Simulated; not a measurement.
# TmMg (Pm-3m): relaxing the cell for a phonon run, part 2 of 2

Wanted: the relaxed cell of TmMg (Pm-3m).

DFT PBEsol, scalar-relativistic, plane waves, PAW.

So far. Step 5 (The orders compared): The start carried on is the antiferromagnetic, q = (0, 0, 0.5) one. Step 6 (A coarse first look): The coarse mesh shows no gap and a pressure of 1.5 GPa.

In doubt: a part-filled 4f shell, where there is one, can sit in one of many states, so energies may not be the lowest and differences between runs may mislead; derivatives with an open 4f shell can jump between states, which bears on forces and vibrations.

**7. Bringing the structure to rest (continued)**

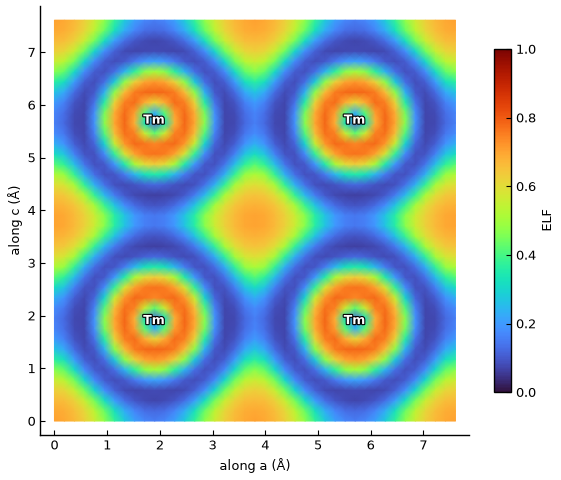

ELF in the ac plane at fractional y = 0.500, with atoms of Tm within 0.2 Å of it. It is the smooth field of the valence electrons, not physical close to the nuclei.

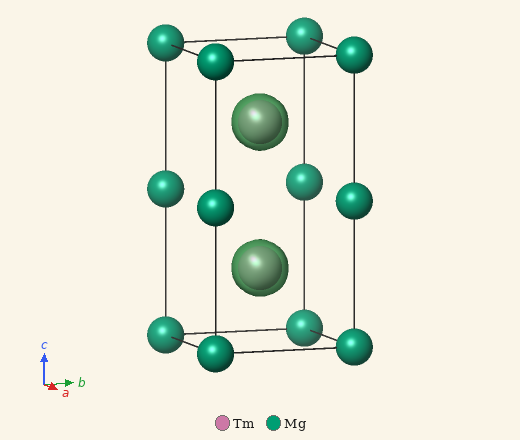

Surface of ELF = 0.71.

In this step the volume went from 26.35 to 27.53 Å³/atom.

**8. Tight relaxation**

Phonons need a cell at rest on their own settings, so the relaxation is repeated with tight tolerances on forces and stress, using the mesh and the filling of the phonon run that follows.

Input file input.yaml:

```yaml
crystal:
  lattice:
    - [3.8047018312, 0.0, 0.0]
    - [0.0, 3.8047018312, 0.0]
    - [0.0, 0.0, 7.6069742949]
  atoms:
    - { symbol: Tm, position: [0.5, 0.5, 0.25], spin: 1.41 }
    - { symbol: Tm, position: [0.5, 0.5, 0.75], spin: -1.41 }
    - { symbol: Mg, position: [0.0, 0.0, 0.0] }
    - { symbol: Mg, position: [0.0, 0.0, 0.5] }
kpoints:
  mp_grid: { grid: [12, 12, 6] }
hamiltonian:
  xc: pbesol
scf:
  occupations: { method: gaussian, width: 0.15 }
output:
  forces: true
  stress: true
  eigenvalues: true
  populations: true
  write_density: true
  write_potential: true
  elf: true
  volumetric_format: npy
magnetization:
  spin_polarized: true
relax:
  adjacent_minimum: "off"
  f_tol: 0.001
  max_steps: 60
  cell: { stress_tol: 0.01 }
```

Started as:

```sh
dft run input.yaml --threads 8 --pin off --max-ram 14336MiB --backend cpu --events-out ev --progress --plain --runs-dir out
```

Numbers of over 12 decimals in the logs are rounded to 6 here.

Output:

```text
[...]
Crystal: 4 atoms, lattice volume = 110.117 Å³
Basis set: ecut = 420 eV, 2153 PW (Γ), exchange–correlation on 54×54×108 points (8 copies of the dense FFT grid, shifted against one another)
Bands: 42, of which v1, the nominal top of the filled ones, is band 33 counted from 1 (32 counted from 0)
[...]
atoms:
    - { symbol: Tm, position: [0.5, 0.5, 0.25] }
    - { symbol: Tm, position: [0.5, 0.5, 0.75] }
    - { symbol: Mg, position: [0, 0, 0.0] }
    - { symbol: Mg, position: [0, 0, 0.5] }
--- Löwdin populations: 4 sites ---
  site symbol       q [e]    m [muB]
     0     Tm     23.9428     1.2450
     1     Tm     23.9428    -1.2450
     2     Mg      8.8139     0.0000
     3     Mg      8.8139     0.0000
  spilling = 0.007372 (of n_electrons = 66.000000)
[key lines of the parts left out:]
SCF converged after 14 iterations
Magnetization: 0.0000 μB (33.0000 up, 33.0000 down)
Free energy (F): -29415.488267 eV
Fermi energy:    8.901923 eV
P = ⅓ Tr σ = 0.0003 GPa (0.003 kbar)
```

It took 14 s on 8 threads of AMD EPYC 9R45, shared host; peak memory 1.1 GiB.

Little changed from the start: no atom moved by 0.005 Å and no cell edge by 0.1 %.

Numbers from this step:

| Item | Value |
| --- | --- |
| absolute magnetization | 2.622 μB |
| site moments | 1.282, -1.282, 6.87e-17, -7.53e-17 μB |
| pressure | 3.35e-4 GPa |
| volume per atom | 27.60 Å³ |

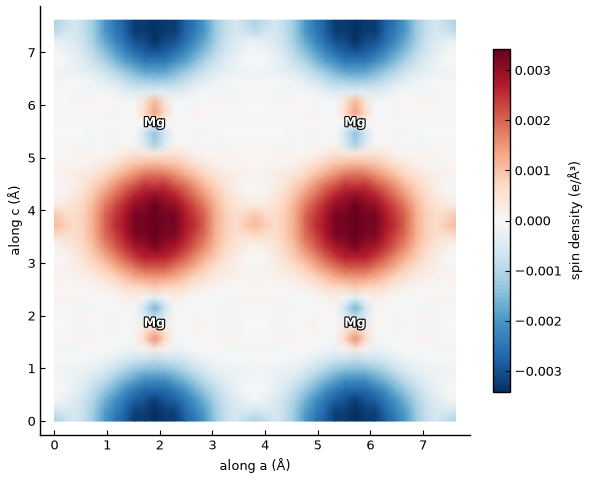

Spin density in the ac plane at fractional y = 0.000, with atoms of Mg within 0.2 Å of it. The map starts off the cell's origin, so that atoms lie inside it.

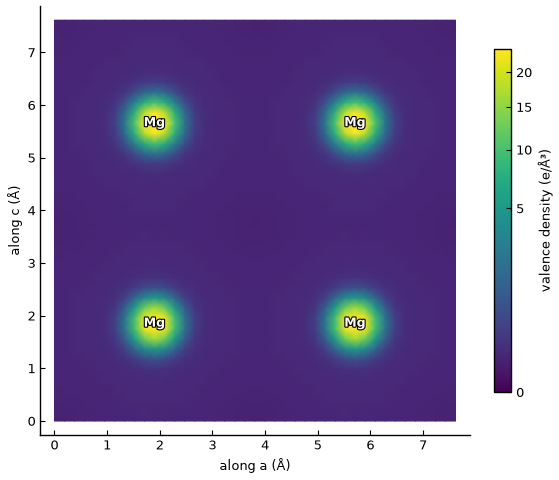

Valence density in the ac plane at fractional y = 0.000, with atoms of Mg within 0.2 Å of it. It is the smooth field of the valence electrons, not physical close to the nuclei. The map starts off the cell's origin, so that atoms lie inside it. The colour scale is stretched toward low values.

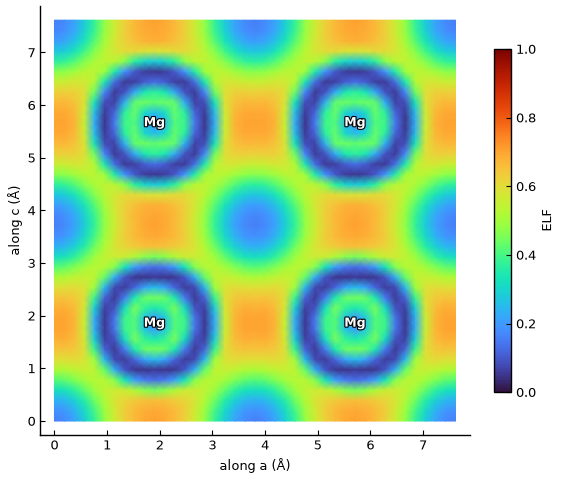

ELF in the ac plane at fractional y = 0.000, with atoms of Mg within 0.2 Å of it. It is the smooth field of the valence electrons, not physical close to the nuclei. The map starts off the cell's origin, so that atoms lie inside it.

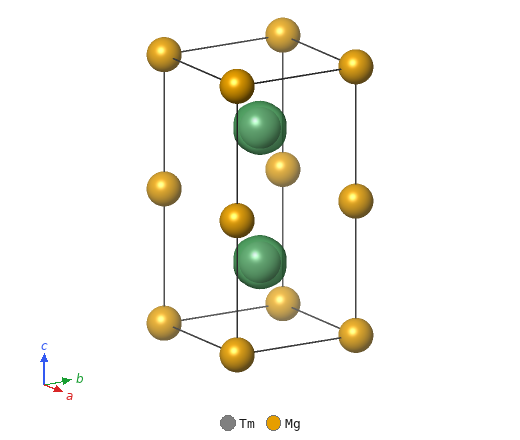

Surface of ELF = 0.71.

The forces vanish by symmetry and the pressure is 0.000 GPa, within the tolerances set. The cell now holds 27.60 Å³/atom.

**9. What came out**

```
space group after relaxation (within 0.01 Å) : Pm-3m
lattice constant a                           : 3.808 Å
lattice constant b                           : 3.808 Å
lattice constant c                           : 3.808 Å
volume per atom                              : 27.6 Å³
```

The forces vanish by symmetry and the pressure is 0.000 GPa, within the tolerances set. The cell now holds 27.60 Å³/atom. The relaxation keeps the symmetry of its start, so it says nothing on stability against lower symmetry. The magnetic order is imposed (antiferromagnetic, q = (0, 0, 0.5), in the reciprocal basis of the primitive cell) and the runs use its cell of 4 atoms, a multiple of the chemical cell, so that Γ here also holds zone-boundary modes of the chemical cell; it can lower the symmetry of the database entry. The magnetic state is the one that the run reached from its starting moments; a lower one was not ruled out. The 4f shell is treated without a U, so valence and screening may be off. Spin-orbit coupling is left out, which can matter for the heavy elements here.

[Logs are printed without paths, hosts, clocks, repeated set-up lines and the standing remarks that a program may print on its own settings, such as how far it seeks lower states.]

[Hosts, paths, dates, database ids (printed as entryN), source tags and the programs' standing remarks are cut or masked in the printed files.]
